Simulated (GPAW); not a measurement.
# X-ray absorption near the Y L₃ edge of YSe: what the core hole does

YSe (space group Fm3̄m, No. 225), with a = 5.703 Å. The absorbing Y atom has six Se at 2.85 Å as nearest neighbours. The Y L₃ edge was computed with LDA in GPAW, from dipole transitions into the empty bands. Each line is drawn as a Gaussian of 1.5 eV full width that widens to 3.5 eV at 25 eV.

Both curves are for the same site and scaled to the same mean over the first 20 eV, so a change of the whole doesn't show. Each counts energy from its own Fermi level.

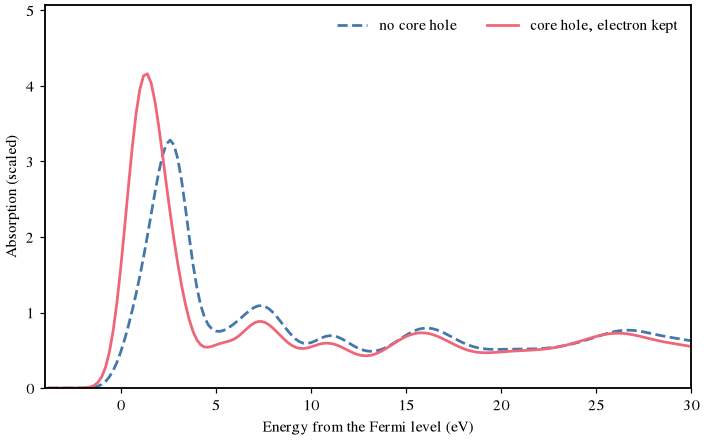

With the hole, the first 6 eV of the scaled curve hold 14 % more weight than without it. Point by point the curves differ by up to 59 % of the greatest height. A strong maximum moves from 2.6 to 1.3 eV and grows to 1.3 times its height. Only the L₃ part is shown: the L₂ edge isn't added. With holes 7.0 Å apart the shape may not be converged with the size of the cell.

What the underlying runs cost (GPAW, LDA, YSe, cutoff 430 eV), all on 4 MPI ranks of Arm Neoverse V2, shared host:

| run | atoms | k-mesh | spectrum's k-mesh | empty bands | core hole | wall time |
| --- | --- | --- | --- | --- | --- | --- |
| SCF | 2 | 8×8×8 | – | – | – | 4.3 s |
| core-level spectrum | 2 | 10×10×10 | 8×8×8 | 36 | – | 21 s |
| core-level spectrum | 12 | 4×4×4 | 5×4×5 | 198 | XCH | 8.5 min |
